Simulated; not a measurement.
# GdB6: which magnetic order is lowest, part 2 of 2

A self-consistent run ends on one state, which hangs on the start. Several orders of GdB6 are therefore started and their energies compared.

Plane-wave spin-polarised DFT; first run at PBEsol with U = 6 eV on Gd f; each input names its own settings.

So far, largest site moment (μB): step 2 (order 1, typed as ferro +) 7.05; step 3 (order 2, typed as antiferro q=(1/2,1/2,1/2) +−) 7.06.

### Step 4. Start 3: antiferro q=(0,0,1/2) +− (continued)

Level of this step: PBEsol with U = 6 eV on Gd f; plane-wave spin-polarised DFT, collinear, default PAW files, self-consistent single point.

Site moment by atom:

| atom | site moment (μB) |
| --- | --- |
| Gd1 | 7.07 |
| Gd2 | -7.07 |
| B3 | 0.00 |
| B4 | 0.00 |
| B5 | 0.00 |
| B6 | 0.00 |
| B7 | 0.00 |
| B8 | 0.00 |
| B9 | 0.00 |
| B10 | 0.00 |
| B11 | -0.01 |
| B12 | 0.01 |
| B13 | 0.01 |
| B14 | -0.01 |

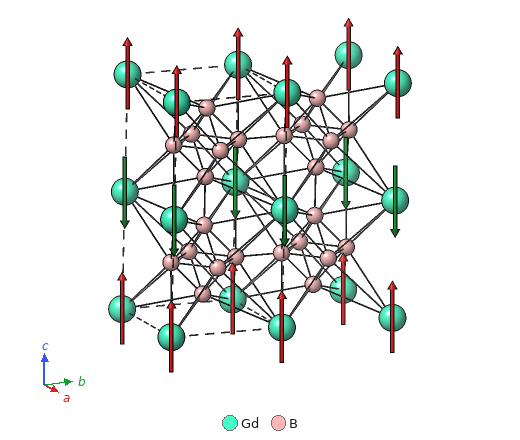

Site moment as arrows, the longest 7.07 μB. Up and down stand for the sign. Arrows give size and sign along the axis of quantisation, drawn up and down the page. The two directions have two colours. 1×2×1 cells are drawn. Some periodic images of atoms are drawn too.

The run ends antiferromagnetic, with moments up to 7.07 μB, 1.03 meV an atom below the first run in free energy.

### Step 5. Start 4: antiferro q=(0,1/2,1/2) +−

A self-consistent run from these starting moments shows which magnetic state they lead to.

This order needs a doubled cell of 14 atoms.

This run holds the same structure in another cell (b 4.112 → 8.224 Å, c 8.224 → 5.815 Å, α 90.0 → 45.0°).

Input file input.yaml:

```yaml
crystal:
  lattice:
    - [4.112, 0.0, 0.0]
    - [0.0, 8.224, 0.0]
    - [0.0, 4.112, 4.112]
  atoms:
    - { symbol: Gd, position: [0.0, 0.0, 0.0], spin: 7.0 }
    - { symbol: Gd, position: [0.0, 0.5, 0.0], spin: -7.0 }
    - { symbol: B, position: [0.207, 0.0, 0.5] }
    - { symbol: B, position: [0.207, 0.5, 0.5] }
    - { symbol: B, position: [0.5, 0.8535, 0.5] }
    - { symbol: B, position: [0.5, 0.3535, 0.5] }
    - { symbol: B, position: [0.793, 0.0, 0.5] }
    - { symbol: B, position: [0.793, 0.5, 0.5] }
    - { symbol: B, position: [0.5, 0.1465, 0.5] }
    - { symbol: B, position: [0.5, 0.6465, 0.5] }
    - { symbol: B, position: [0.5, 0.1465, 0.207] }
    - { symbol: B, position: [0.5, 0.6465, 0.207] }
    - { symbol: B, position: [0.5, 0.8535, 0.793] }
    - { symbol: B, position: [0.5, 0.3535, 0.793] }
magnetization:
  spin_polarized: true
kpoints:
  mp_grid: { grid: [10, 5, 10] }
hamiltonian:
  xc: pbesol
  hubbard:
    sites: [{ species: Gd, l: f, u_eff: 6.0 }]
    projectors: ortho-atomic
scf:
  occupations: { method: fermi_dirac, width: 0.05 }
  lower_state_search: "off"
checkpoint:
  write: ground.run
  compress: false
  write_wavefunctions: false
  write_every: 100000
```

Command:

```console
$ dft run input.yaml --threads 4 --pin off --max-ram 8192MiB --backend cpu --events-out ev --progress --plain --runs-dir out
```

Numbers of over 12 decimals in the logs are rounded to 6 here.

The log of the run:

```text
[...]
Crystal: 14 atoms, lattice volume = 139.056 Å³
Basis set: ecut = 420 eV, 2713 PW (Γ)
Bands: 57, of which v1, the nominal top of the filled ones, is band 36 counted from 1 (35 counted from 0)
Symmetry: 16 space group operations
[...]
k-points: 72 of 500
[...]
Starting moments: Σ|m| = 14 μB on 2 of 14 sites
[...]
Free energy (F): -20293.054824 eV
[...]
Internal energy: -20293.040057 eV  (E = F + TS)
E sigma→0 (E₀):  -20293.047440 eV
Entropy (-TS):   -0.014767 eV (-1.055 meV/atom)
Fermi energy:    12.666342 eV
[...]
Occupation matrices written to <dir>
[key lines of the parts left out:]
SCF converged after 12 iterations
Magnetization: 0.0000 μB (36.0000 up, 36.0000 down)
```

Run time: 17 s. Hardware: 4 threads of Arm Neoverse V1, shared host; peak memory 1.3 GiB; 66 s of CPU time.

The run ends antiferromagnetic, with moments up to 7.06 μB, 1.28 meV an atom below the first run in free energy.

### Step 6. Ranking

Lowest of the starts tried; no proof of the ground state. Ranking, by row:

```
                 typed order        final state  order kept  energy over the lowest (meV an atom)  energy (meV a magnetic atom)  largest moment (μB)  net moment (μB a cell)  atoms
  antiferro q=(0,1/2,1/2) +-  antiferromagnetic         yes                                     0                             0                7.063                       0     14
    antiferro q=(0,0,1/2) +-  antiferromagnetic         yes                                 0.255                         1.786                7.067                       0     14
antiferro q=(1/2,1/2,1/2) +-  antiferromagnetic         yes                                 0.366                         2.559                7.063                       0     14
                     ferro +      ferromagnetic         yes                                 1.285                         8.994                7.045                   7.104      7
```

### Step 7. Do the couplings give these energies?

Couplings from a run on the lowest state (constrained moments), the nearest shells, then any above a tenth of the largest J:

| pair | distance (Å) | mean J (meV) | range within the shell (meV) |
| --- | --- | --- | --- |
| Gd–Gd | 4.11 | -0.753 | 0.038 |
| Gd–Gd | 5.82 | -0.434 | 0.013 |
| Gd–Gd | 7.12 | 0.0564 | 0 |
| Gd–Gd | 8.22 | 0.198 | 0.029 |
| Gd–Gd | 9.19 | 0.0793 | 0 |

With E = −Σ J e·e over ordered pairs, summed pair by pair out to 10.07 Å, the orders cost (meV a magnetic atom):

| typed order | self-consistent | from the couplings |
| --- | --- | --- |
| antiferro q=(0,1/2,1/2) +- | 0.0 | 0.0 |
| antiferro q=(0,0,1/2) +- | 1.8 | 2.8 |
| antiferro q=(1/2,1/2,1/2) +- | 2.6 | 5.2 |
| ferro + | 9.0 | 9.6 |

### Step 8. Outcome

```
lowest state found                : antiferromagnetic (typed antiferro q=(0,1/2,1/2) +−)
largest site moment in that state : 7.06 μB
net moment a cell in that state   : 0 μB
next state                        : antiferromagnetic, 1.79 meV a magnetic atom higher
```

**Reading.** Of the runs that finished, the antiferromagnetic state from the start «antiferro q=(0,1/2,1/2) +−» lies lowest, with moments up to 7.06 μB, 1.8 meV a magnetic atom below the next, another antiferromagnetic state. The two lowest states lie so close that the mesh, the functional or spin–orbit coupling could swap them. The moments on Gd change by no more than 1 % between the orders, so they keep their size. A coupling run on the lowest state with moments reads a negative rotation (-3.6 meV a cell at q = (-0.50, 0.40, -0.50) of its cell, a point of a coarse mesh), so another order, collinear or not, may lie lower; for orders in the ranking the self-consistent energies outweigh this reading. The couplings rank the orders as the self-consistent runs do; the largest miss is 2.68 meV, on an order at 2.56 meV. These are free energies at a smearing of 0.05 eV; extrapolated to zero width the step to the next state is 1.47 meV a magnetic atom.

**Limits.** Only free energies at a smearing of 0.05 eV are compared; with states at the Fermi level the differences shift at zero width. Only 4 distinct end states were reached, which is no proof of the ground state: further patterns and wavevectors are not in the ranking. The cell is a database entry; whether it is the phase that this substance takes at low temperature was not checked, so the results belong to this structure alone. The program's own search for lower states was off in the run that this rests on. The 4f shell is half filled, so it carries no orbital moment to first order.

[Logs and program files are shortened in this print: banners, set-up blocks, solver, clock and traceback lines can be left out without a mark of their own.]

[Logs are printed without paths, hosts, clocks, repeated set-up lines and the standing remarks that a program may print on its own settings, such as how far it seeks lower states.]

[Hosts, paths, dates, database ids (printed as entryN), source tags and the programs' standing remarks are cut or masked in the printed files.]

[Where a cell is said to come from a database of computed structures, the database is the Materials Project.]
